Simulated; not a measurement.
WS2

```xyz
6
Lattice="-3.1462 0.0000 0.0735 1.5731 -2.7247 0.1540 1.2767 1.8360 12.4692" Properties=species:S:1:pos:R:3 pbc="T T T"
W    -1.5419   -0.6387    3.1871
W     1.2454   -0.2501    9.5096
S    -0.3637    0.5489    7.9233
S    -0.0040   -1.6577    1.6530
S    -0.2925    0.7689   11.0436
S     0.0672   -1.4377    4.7734
```

Space group P-1; a point of a scan over the structure, not its minimum; changed on purpose from its base cell (engineering shear strain xz -0.0467, engineering shear strain yz -0.1400); PAW files of the earlier set (soft_1).

Computed with an electronic-structure code, DFT PBEsol, scalar-relativistic, plane waves, PAW.

In a PAW calculation such maps are meaningful between the atoms, not at the nuclei.

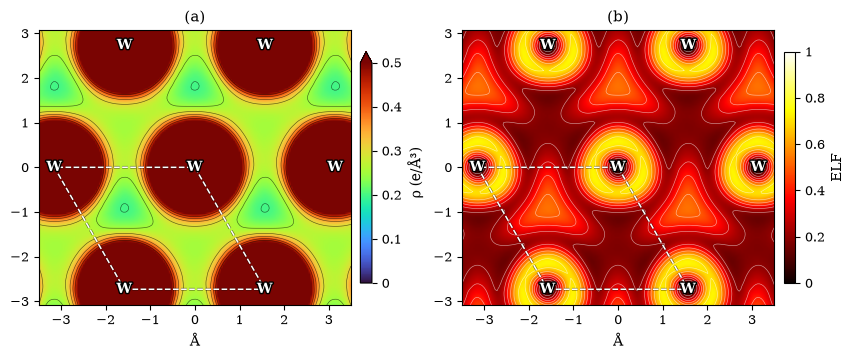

Figure 1. (a) valence electron density; (b) electron localisation function on the (001) plane of the conventional cell.

### Describe what can be read from this map.

The section cuts through W sites.
Between the atoms the lowest density in this plane is 0.2 e/Å³.
The features right at W lie inside the PAW spheres, where the map follows smoothed inner orbitals and isn't to be read closely.

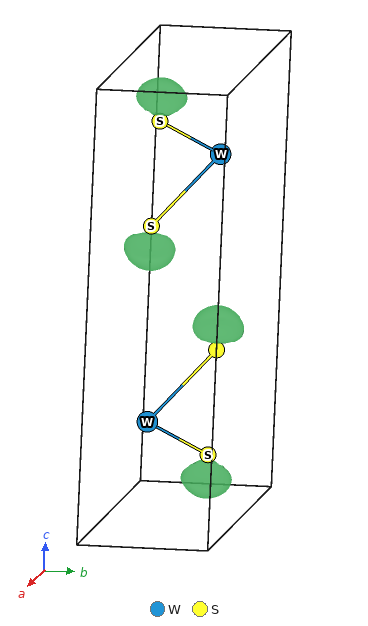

Figure 2. Isosurface of the ELF at 0.9 (green), seen at an oblique angle. Core shells and regions of very low density are left out. Sticks mark near contacts.

### Where are the electrons localised?

The ELF exceeds this value in four lobes on S, pointing away from the bonds (lone pairs), counted in one cell of 6 atoms. Regions shared between cells count once.


W–S (2.40 Å): the ELF peaks at about 0.85 in the valence shell of S, 0.8 Å from its nucleus, and is about 0.50 at the midpoint.

### Metal or insulator at this level of theory?

It is gapped, with a Kohn–Sham gap of 1.1 eV on the k-point mesh (the band edges may lie off the mesh, which would make the gap smaller).

The PBEsol relaxation behind this (6 atoms in its input) took 6 min of wall time on 2 threads of Arm Neoverse N1, with a peak memory of 0.64 GiB. The command was `dft run input.yaml --threads 2 --pin off --max-ram 4096MiB --backend cpu --events-out ev --progress --plain --runs-dir out`. The host was shared, and the program was a development build.
